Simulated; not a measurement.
# Cost against accuracy in the optics of CdBr2 (model structure)

How far do the settings move the optical read-outs of CdBr2 (model structure)? The structure is a model built here, which may or may not match a known phase.

Calculated with an electronic-structure code; DFT, PBE, plane-wave PAW, default files, scalar-relativistic, independent-particle optical response without local fields.

### Step 1. Starting point

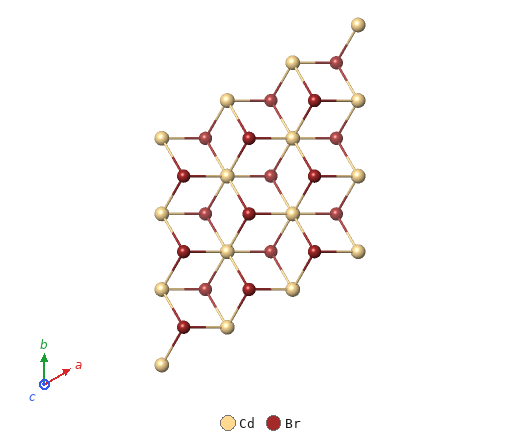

The cell as given, from above (cadmium orange, bromine red). 3×3×1 cells are drawn. Some periodic images of atoms are drawn too.

The cell holds 3 atoms: 1 Cd and 2 Br. Its edges and angles: a = 3.998 Å, b = 3.998 Å, c = 30.090 Å, α = 90.0°, β = 90.0°, γ = 60.0°. All I replaced by Br in a single layer of CdI2. Vacuum lies along c. The height across the vacuum is the one that the program set for its solve, not the one typed.

### Step 2. Relaxation

The structure was built or cut out here, so it is relaxed before any spectrum is computed.

This step: DFT, PBE, plane-wave PAW, default files, scalar-relativistic, relaxation.

Input file input.yaml:

```yaml
crystal:
  lattice:
    - [3.99828794, 0.0, 0.0]
    - [1.99914397, 3.46261893, 0.0]
    - [0.0, 0.0, 19.42214369]
  atoms:
    - { symbol: Cd, position: [0.0, 0.0, 0.49998679] }
    - { symbol: Br, position: [0.66666667, 0.66666667, 0.41904076] }
    - { symbol: Br, position: [0.33333333, 0.33333333, 0.58095924] }
  periodic: [true, true, false]
kpoints:
  mp_grid: { grid: [8, 8, 1] }
scf:
  occupations: { method: fermi_dirac, width: 0.05 }
hamiltonian:
  xc: pbe
  pseudopotentials: { kind: paw }
output:
  forces: true
  stress: true
relax:
  f_tol: 0.02
  max_steps: 50
  cell: {}
```

On the command line:

```bash
dft run input.yaml --threads 4 --pin off --max-ram 8192MiB --backend cpu --events-out ev --progress --plain --runs-dir out
```

Numbers of over 12 decimals in the logs are rounded to 6 here.

Output:

```text
[...]
F+E_penalty+E_count = -13823.46734392 eV   max|allowed force component| = 1.895e-3 eV/Å   (the final SCF, on the basis selected at the relaxed cell)
  cell:  # Å, volume = 429.9727 Å³
    - [4.062065, 0, 0]
    - [2.031032, 3.517851, 0]
    - [0, 0, 30.089608]
  atoms:
    - { symbol: Cd, position: [0, 0, 0.322736] }
    - { symbol: Br, position: [0.666667, 0.666667, 0.270673] }
    - { symbol: Br, position: [0.333333, 0.333333, 0.374798] }
[key lines of the parts left out:]
SCF converged after 6 iterations
Free energy (F): -13823.467344 eV
Fermi energy:    -5.617354 eV
P = ½ c Tr σ = 0.0138 N/m
```

Run time: 14 s. Hardware: 4 threads of AMD EPYC 7R13 (Zen 3), shared host; peak memory 0.78 GiB; 23 s of CPU time.

With the open boundary the program solves in a cell lengthened to 30.1 Å along the normal; volumes below are of that cell.

Step by step:

```
step  energy less that of the first step (eV)  largest force component (eV/Å)  volume (Å³)
   1                                   0.0000                          0.1359       416.58
   2                                  -0.0070                          0.0934       422.27
   3                                  -0.0106                          0.0237       426.32
   4                                  -0.0112                          0.0019       429.97
  5*                                  -0.0116                          0.0019       429.97
```

Relaxation steps marked * repeat the geometry before them on a plane-wave basis chosen anew for their cell, so energy and pressure can jump there.

Forces are held to the 12 operations that the run works with; a distortion that breaks them can't arise in this run.

```
cell as run  before  after  change
      a (Å)   3.998  4.062  +1.6 %
      b (Å)   3.998  4.062  +1.6 %
```

The relaxed structure:

```xyz
3
Lattice="4.0621 0.0000 0.0000 2.0310 3.5179 0.0000 0.0000 0.0000 30.0896" Properties=species:S:1:pos:R:3
Cd    0.0000    0.0000    9.7110
Br    4.0621    2.3452    8.1445
Br    2.0310    1.1726   11.2775
```

The relaxation ends with a largest force component of 0.0019 eV/Å.

### Step 3. Spectrum

With the density converged, the vertical transitions are summed over the zone.

This step: DFT, PBE, plane-wave PAW, default files, scalar-relativistic, independent-particle optical response without local fields.

Input file input.yaml:

```yaml
crystal:
  lattice:
    - [4.0620647407, 0.0, 0.0]
    - [2.0310323704, 3.5178512573, 0.0]
    - [0.0, 0.0, 18.13]
  atoms:
    - { symbol: Cd, position: [0.0, 0.0, 0.5] }
    - { symbol: Br, position: [0.6666666667, 0.6666666667, 0.4135944076] }
    - { symbol: Br, position: [0.3333333333, 0.3333333333, 0.5864055924] }
kpoints:
  mp_grid: { grid: [8, 8, 1] }
scf:
  occupations: { method: fixed }
hamiltonian:
  xc: pbe
  pseudopotentials: { kind: paw }
output:
  optics:
    e_range: [0, 12]
    de: 0.05
    sigma: 0.1
    nscf_kmesh: { grid: [15, 15, 1] }
    bands: { spectra_wanted_up_to: 12 }
```

Output:

```text
[...]
Crystal: 3 atoms, lattice volume = 259.073 Å³
Basis set: ecut = 420 eV, 5053 PW (Γ)
Bands: 21, of which v1, the nominal top of the filled ones, is band 17 counted from 1 (16 counted from 0)
[...]
k-points: 10 of 64
[...]
SCF 1 converged in 8 iterations: F = -13823.467566 eV  dr2 = 9.20e-12
[...]
SCF converged after 8 iterations
Free energy (F): -13823.467566 eV
[...]
Fermi energy:    -3.497693 eV
[...]
(head of the table of spectra)
# eps_inf(xx yy zz) = 2.270428 2.270428 2.126056
# eps_inf_bands = all
# eps_inf_summed_bands(xx yy zz) = 2.216791 2.216791 2.071921
# eps_inf_completed(xx yy zz) = 2.270428 2.270428 2.126056
# k_sum = mesh_cells
# eps2_relative_error = 0.0009
# eps_inf_relative_error = 0.0042
# f_sum_n_eff(xx yy zz) = 16.047845 16.047845 15.981096 of n_electrons = 34.000000
# f_sum_n_eff_momentum_only(xx yy zz) = 14.197915 14.197915 14.166737
# n_bands = 48
# n_bands_set_by = photon_energy
# valid_up_to_ev = 17.104778
# evaluated_top_ev = 120.350000
# all_electron_strengths = true
# band_completion = completed
# lanczos_steps = 9
# wanted_up_to_ev = 12.000000
# change_inside_cells = 0.0007 (estimated)
```

Elapsed: 19 s, on 4 threads; peak memory 1.2 GiB; 67 s of CPU time.

Read-outs, printed or worked out from the files:

```
static polarisability along x                         : 1.833 Å
onset (0.5 % absorbance, or the direct gap if higher) : 3.509 eV
strongest absorbance peak                             : 6.313 eV
peak absorbance                                       : 23.61 %
least direct gap on the mesh                          : 3.239 eV
bands summed                                          : 48
spectra valid up to                                   : 17.10 eV
program's estimate of the k-sum error in Im epsilon   : 0.09 %
electrons in the f-sum                                : 16.05
```

The absorbance of the free sheet, E ∥ x or y has structure finer than the step of the table below, so its rows give means over 0.5 eV, whole bins alone (the curve runs from 0 to 12 eV). Peaks (eV: height): 5.10: 15.6, 6.30: 23.5, 8.80: 13.4, 9.95: 14.2.

The absorbance of the free sheet, E ∥ x or y by photon energy; means over each step:

| photon energy (eV) | absorbance of the free sheet, E ∥ x or y (%) |
| --- | --- |
| 2.5 | 0 |
| 3.0 | 0.00436 |
| 3.5 | 0.996 |
| 4.0 | 3.17 |
| 4.5 | 3.45 |
| 5.0 | 9.71 |
| 5.5 | 8.49 |
| 6.0 | 9.66 |
| 6.5 | 14.7 |
| 7.0 | 6.17 |
| 7.5 | 5.87 |
| 8.0 | 9.88 |
| 8.5 | 10.7 |
| 9.0 | 11.8 |
| 9.5 | 10.4 |
| 10.0 | 11.4 |
| 10.5 | 8.24 |
| 11.0 | 6.05 |
| 11.5 | 6.62 |

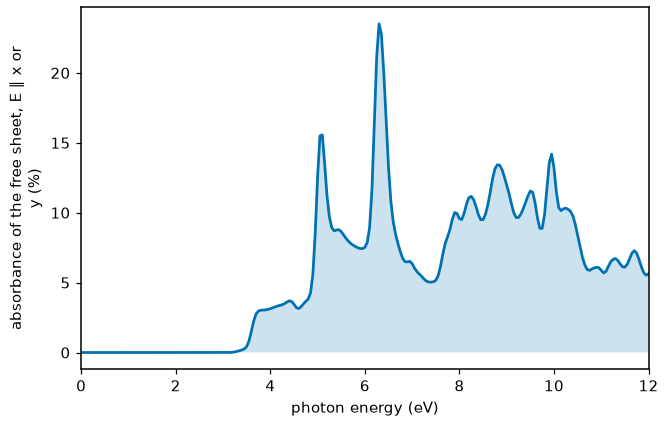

Absorbance of the free sheet, E ∥ x or y against photon energy.

### Step 4. Spin-orbit coupling

Does spin-orbit coupling matter here? It needs spinor wave functions, so it costs several times more.

This step: DFT, PBE, plane-wave PAW, default files, with spin-orbit coupling, independent-particle optical response without local fields.

input.yaml, as its differences from that of step 3:

```diff
@@ -15,3 +15,6 @@
   xc: pbe
-  pseudopotentials: { kind: paw }
+  pseudopotentials: { kind: paw_fr }
+magnetization:
+  noncollinear: true
+  spin_orbit: true
 output:
```

Output:

```text
[...]
Crystal: 3 atoms, lattice volume = 259.073 Å³
Basis set: ecut = 420 eV, 5053 PW (Γ)
Bands: 42, of which v1, the nominal top of the filled ones, is band 34 counted from 1 (33 counted from 0)
[...]
k-points: 10 of 64
[...]
SCF 1 converged in 10 iterations: F = -13826.874792 eV  dr2 = 5.40e-12
[...]
SCF converged after 10 iterations
Magnetization: |M| = 0.0000 μB,  M = (+0.0000, +0.0000, +0.0000) μB
[...]
Free energy (F): -13826.874792 eV
[...]
Fermi energy:    -3.337267 eV
[...]
(head of the table of spectra)
# eps_inf(xx yy zz) = 2.276404 2.276404 2.128724
# eps_inf_bands = all
# eps_inf_summed_bands(xx yy zz) = 2.222714 2.222714 2.074525
# eps_inf_completed(xx yy zz) = 2.276404 2.276404 2.128724
# k_sum = mesh_cells
# eps2_relative_error = 0.0008
# eps_inf_relative_error = 0.0042
# f_sum_n_eff(xx yy zz) = 16.046827 16.046827 15.978813 of n_electrons = 34.000000
# f_sum_n_eff_momentum_only(xx yy zz) = 14.194100 14.194100 14.162356
# n_bands = 96
# n_bands_set_by = photon_energy
# valid_up_to_ev = 17.000546
# evaluated_top_ev = 120.350000
# all_electron_strengths = true
# band_completion = completed
# lanczos_steps = 9
# wanted_up_to_ev = 12.000000
# change_inside_cells = 0.0007 (estimated)
```

Elapsed: 2.2 min, on 4 threads; peak memory 2.1 GiB; 8.3 min of CPU time.

Read-outs, printed or worked out from the files:

```
static polarisability along x                         : 1.842 Å
onset (0.5 % absorbance, or the direct gap if higher) : 3.361 eV
strongest absorbance peak                             : 6.235 eV
peak absorbance                                       : 20.92 %
least direct gap on the mesh                          : 3.086 eV
bands summed                                          : 96
spectra valid up to                                   : 17.00 eV
program's estimate of the k-sum error in Im epsilon   : 0.08 %
```

The absorbance of the free sheet has structure finer than the step of the table below, so its rows give means over 1 eV, whole bins alone (the curve runs from 0 to 12 eV). Peaks (eV: height): base run 5.1: 15.6, 6.3: 23.5, 8.8: 13.4, 9.9: 14.2; spin-orbit coupling 5.2: 11.3, 6.2: 20.8, 8.9: 12.7.

The runs together. The absorbance of the free sheet by photon energy; means over each step:

```csv
photon energy (eV),base run (%),spin-orbit coupling (%)
2,0,0
3,0.0465,0.176
4,2.93,2.91
5,7.91,7.88
6,11.9,11.8
7,6.69,7.07
8,9.15,9.08
9,11.3,11.2
10,10.7,10.7
11,6.32,6.52
```

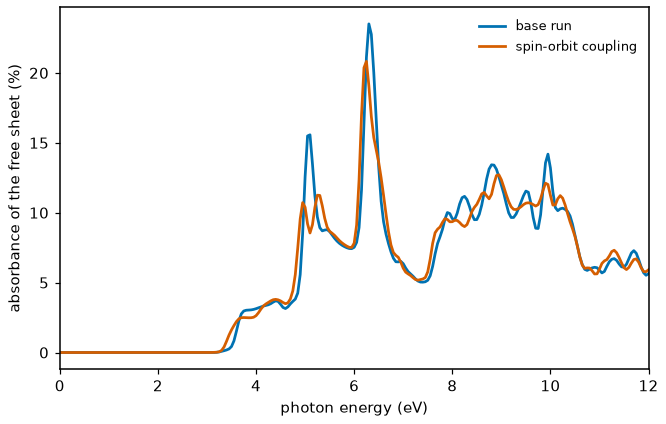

Absorbance of the free sheet against photon energy.

The static polarisability goes from 1.83 to 1.84 Å, the least direct gap goes from 3.24 to 3.09 eV, the onset goes from 3.51 to 3.36 eV and the strongest peak goes from 6.31 to 6.24 eV, at 7.1 times the base run's time.

### Step 5. Line width, 0.03 eV

Only the lines' width or shape changes, not the transitions.

This step: DFT, PBE, plane-wave PAW, default files, scalar-relativistic, independent-particle optical response without local fields.

input.yaml, as its differences from that of step 4:

```diff
@@ -15,6 +15,3 @@
   xc: pbe
-  pseudopotentials: { kind: paw_fr }
-magnetization:
-  noncollinear: true
-  spin_orbit: true
+  pseudopotentials: { kind: paw }
 output:
@@ -23,3 +20,3 @@
     de: 0.05
-    sigma: 0.1
+    sigma: 0.03
     nscf_kmesh: { grid: [15, 15, 1] }
```

Output:

```text
[...]
Crystal: 3 atoms, lattice volume = 259.073 Å³
Basis set: ecut = 420 eV, 5053 PW (Γ)
Bands: 21, of which v1, the nominal top of the filled ones, is band 17 counted from 1 (16 counted from 0)
[...]
k-points: 10 of 64
[...]
SCF 1 converged in 8 iterations: F = -13823.467566 eV  dr2 = 9.20e-12
[...]
SCF converged after 8 iterations
Free energy (F): -13823.467566 eV
[...]
Fermi energy:    -3.497693 eV
[...]
(head of the table of spectra)
# eps_inf(xx yy zz) = 2.270083 2.270083 2.125890
# eps_inf_bands = all
# eps_inf_summed_bands(xx yy zz) = 2.215129 2.215129 2.070299
# eps_inf_completed(xx yy zz) = 2.270083 2.270083 2.125890
# k_sum = mesh_cells
# eps2_relative_error = 0.0006
# eps_inf_relative_error = 0.0042
# f_sum_n_eff(xx yy zz) = 15.924165 15.924165 15.852477 of n_electrons = 34.000000
# f_sum_n_eff_momentum_only(xx yy zz) = 14.078310 14.078310 14.059376
# n_bands = 47
# n_bands_set_by = photon_energy
# valid_up_to_ev = 17.191546
# evaluated_top_ev = 119.900000
# all_electron_strengths = true
# band_completion = completed
# lanczos_steps = 9
# wanted_up_to_ev = 12.000000
# change_inside_cells = 0.0008 (estimated)
```

Run time: 20 s. Hardware: 4 threads; peak memory 1.2 GiB.

Numbers from this step:

| Property | Result |
| --- | --- |
| static polarisability along x | 1.832 Å |
| onset (0.5 % absorbance, or the direct gap if higher) | 3.560 eV |
| strongest absorbance peak | 6.294 eV |
| peak absorbance | 29.13 % |
| least direct gap on the mesh | 3.239 eV |
| bands summed | 47 |
| spectra valid up to | 17.19 eV |
| program's estimate of the k-sum error in Im epsilon | 0.06 % |
| electrons in the f-sum | 15.92 |

The absorbance of the free sheet has structure finer than the step of the table below, so its rows give means over 0.5 eV, whole bins alone (the curve runs from 0 to 12 eV). Peaks (eV: height): base run 5.10: 15.6, 6.30: 23.5, 8.80: 13.4, 9.95: 14.2; line width, 0.03 eV 5.05: 22.3, 6.30: 29.0, 8.75: 14.1, 9.55: 13.1, 9.95: 17.1.

The runs together. Absorbance of the free sheet against photon energy; means over each step:

| photon energy (eV) | base run (%) | line width, 0.03 eV (%) |
| --- | --- | --- |
| 2.5 | 0 | 0 |
| 3.0 | 0.00436 | 0.00113 |
| 3.5 | 0.996 | 0.996 |
| 4.0 | 3.17 | 3.16 |
| 4.5 | 3.45 | 3.45 |
| 5.0 | 9.71 | 9.54 |
| 5.5 | 8.49 | 8.40 |
| 6.0 | 9.66 | 8.90 |
| 6.5 | 14.7 | 15.0 |
| 7.0 | 6.17 | 6.14 |
| 7.5 | 5.87 | 5.83 |
| 8.0 | 9.88 | 9.89 |
| 8.5 | 10.7 | 10.6 |
| 9.0 | 11.8 | 11.8 |
| 9.5 | 10.4 | 10.3 |
| 10.0 | 11.4 | 11.4 |
| 10.5 | 8.24 | 8.20 |
| 11.0 | 6.05 | 6.04 |
| 11.5 | 6.62 | 6.67 |

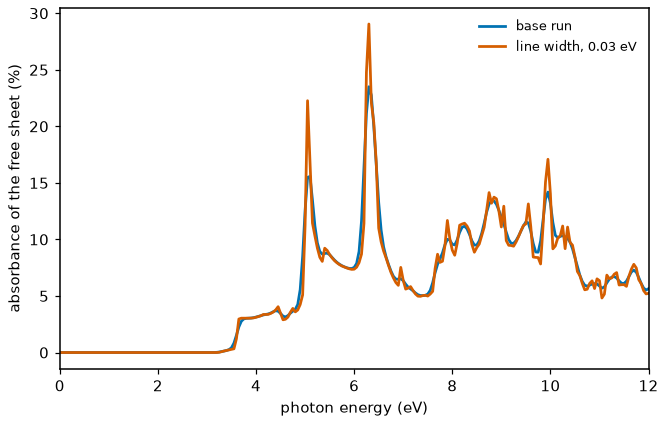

Absorbance of the free sheet, plotted against photon energy.

The static polarisability stays at 1.83 Å, the least direct gap stays at 3.24 eV, the onset goes from 3.51 to 3.56 eV and the strongest peak goes from 6.31 to 6.29 eV, at about the same cost.

### Step 6. Cost and result

Times are for 4 threads of AMD EPYC 7R13 (Zen 3), shared host. Results by setting:

```csv
no.,run,"onset (0.5 % absorbance, or the direct gap if higher) (eV)",least direct gap on the mesh (eV),static polarisability along x (Å),strongest absorbance peak (eV),time,memory (GiB)
1,spectrum,3.509,3.239,1.833,6.313,19 s,1.2
2,spin-orbit coupling,3.361,3.086,1.842,6.235,2.2 min,2.1
3,"line width, 0.03 eV",3.560,3.239,1.832,6.294,20 s,1.2
```

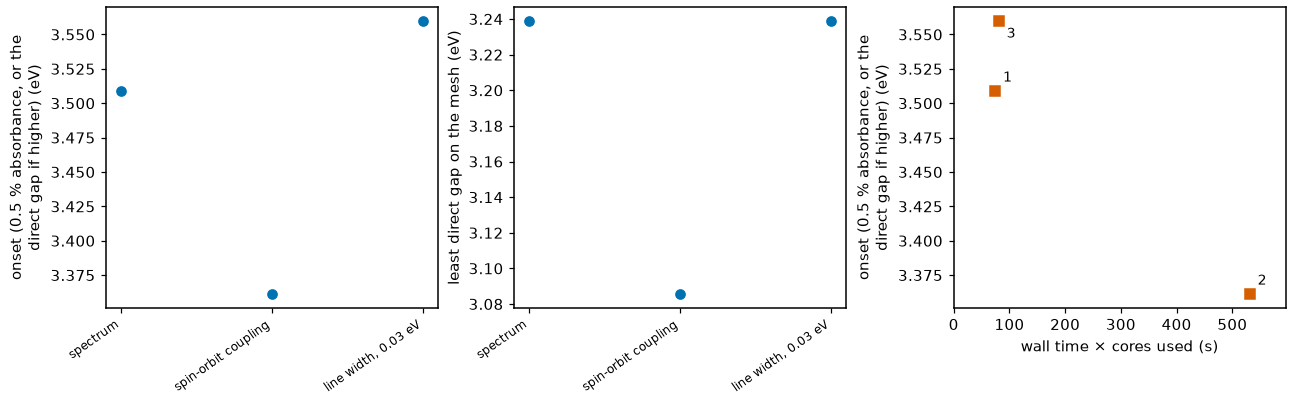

The series as plots; the last panel sets the first result against cost, with the runs numbered as in the table.

### Step 7. What came out

| Quantity | Value |
| --- | --- |
| static polarisability along x | 1.83 Å |
| onset (0.5 % absorbance, or the direct gap if higher) | 3.51 eV |
| strongest absorbance peak | 6.31 eV |
| peak absorbance | 23.6 % |

The static polarisability changes by under 1 % in “spin-orbit coupling” and “line width, 0.03 eV”. In the base run the highest peak of the absorbance is 23.6 % of normally incident light, at 6.31 eV (E ∥ x, up to 12 eV). Across the runs of step 6 the onset (0.5 % absorbance, or the direct gap if higher) runs from 3.36 eV (spin-orbit coupling) to 3.56 eV (line width, 0.03 eV), while the wall time spans a factor of 7.1. Excitons and phonon-assisted transitions are missing, and so are local fields; PBE gaps are as a rule too small, which pulls the onset down and the polarisability up. In the base run ε includes the program's bounded estimate of what the bands above those summed add. In the base run the cell is 18.1 Å high, and the in-plane polarisability is (ε − 1) times that height over 4π; a run in another cell uses its own height.

[Logs are printed without paths, hosts, clocks, repeated set-up lines and the standing remarks that a program may print on its own settings, such as how far it seeks lower states.]

[Hosts, paths, dates, database ids (printed as entryN), source tags and the programs' standing remarks are cut or masked in the printed files.]
